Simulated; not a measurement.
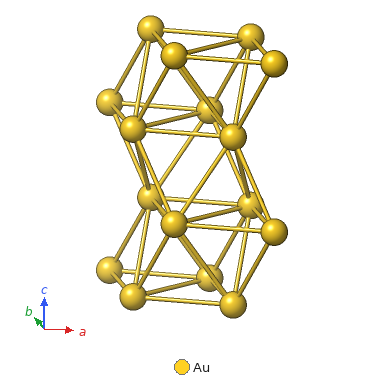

System: N on a slab of content Au. The picture shows the clean slab (repeated in the plane, vacuum cut away).

Starting cell:
```yaml
crystal:
  lattice:
    - [2.86520, 0.00000, 0.00000]
    - [-1.43260, 2.48130, 0.00000]
    - [0.00000, 0.00000, 24.18590]
  atoms:
    - { symbol: Au, position: [0.33333, 0.66667, 0.35144] }
    - { symbol: Au, position: [0.66667, 0.33333, 0.45048] }
    - { symbol: Au, position: [0.33333, 0.66667, 0.54864] }
    - { symbol: Au, position: [0.66667, 0.33333, 0.64832] }
```

One of the inputs:
```
crystal:
  lattice:
    - [2.865190121, 0.0, 0.0]
    - [-1.4325950605, 2.4813274315, 0.0]
    - [0.0, 0.0, 26.1858670206]
  atoms:
    - { symbol: Au, position: [0.3333333333, 0.6666666667, 0.3246025803] }
    - { symbol: Au, position: [0.6666666667, 0.3333333333, 0.4160751675] }
    - { symbol: Au, position: [0.3333333333, 0.6666666667, 0.5067374878] }
    - { symbol: Au, position: [0.6666666667, 0.3333333333, 0.598807595] }
    - { symbol: "N", position: [0.0, 0.0, 0.646925154] }
basis:
  ecutwfc: 420
kpoints:
  mp_grid: { grid: [12, 12, 1] }
hamiltonian:
  xc: pbesol
scf:
  occupations: { method: gaussian, width: 0.1 }
output:
  forces: true
  eigenvalues: true
  write_density: true
  write_potential: true
  elf: true
  volumetric_format: npy
relax:
  adjacent_minimum: "off"
  f_tol: 0.03
  max_steps: 70
  constraints: [{ sites: [0, 1] }]
efield:
  axis: 3
  dipole_correction: true
  ramp_width: 0.04
```

Run as:
```bash
dft run input.yaml --threads 2 --pin off --max-ram 5120MiB --backend cpu --events-out ev --progress --plain --runs-dir out
```

Calculation: adsorption at several starting sites on a slab cut from the named crystal, one adsorbate a surface cell, the lower planes held, the adsorption energy counts from the clean slab and the free, spin-polarised adsorbate, negative where bound, plane waves with PAW datasets, Γ-centred k mesh. Level: PBEsol, no spin polarisation.

```
                   setting             value
           crystal formula                Au
crystal space group number               194
            Miller index h                 0
            Miller index k                 0
            Miller index l                 1
                 top plane                Au
              bottom plane                Au
                    planes                 4
              surface cell            (1, 1)
     slab thickness as cut            7.19 Å
                    vacuum              17 Å
              surface area          7.109 Å²
               wave cutoff            420 eV
                    k mesh           12×12×1
               occupations          Gaussian
            smearing width            0.1 eV
                  boundary  dipole corrected
                 adsorbate                 N
```

Sites are named by a rule of distances and placed in fractions of the cell vectors a and b; the slab's top layers relax too; key: 1 = top site at (0.67, 0.33); 2 = hollow site at (0.00, 0.00); 3 = bridge site at (0.17, 0.83).

Describe the result: the adsorption energy of each starting site.

The adsorbate slid sideways from no. 3 (by 0.8 Å). Among these starts the lowest are no. 2 and no. 3, which are equal within what the calculation resolves; no. 1 is 0.879 eV higher. In rising order: no. 2 (−1.916), no. 3 (−1.916), no. 1 (−1.037), in eV. The height over highest slab atom, in Å, is 1.913 for no. 1, 1.200 for no. 2 and 1.200 for no. 3. The lateral move, in Å, is 0.00 for no. 1, 0.00 for no. 2 and 0.81 for no. 3.

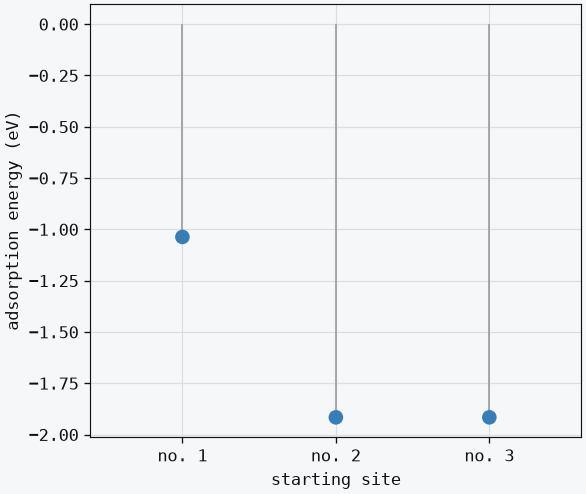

Caveats: no spin polarisation, a magnetic state may lie lower; open-shell adsorbate run without spin; xc potential rough in thin density.

Time and hardware: 4 timed runs behind this (PBEsol relaxation; inputs of 4 to 5 atoms) took 20 s to 1.7 min of wall time each, on 2 threads of Arm Neoverse V2 or Intel Xeon 6975P-C (Granite Rapids). The hosts were shared, and the program was a development build.
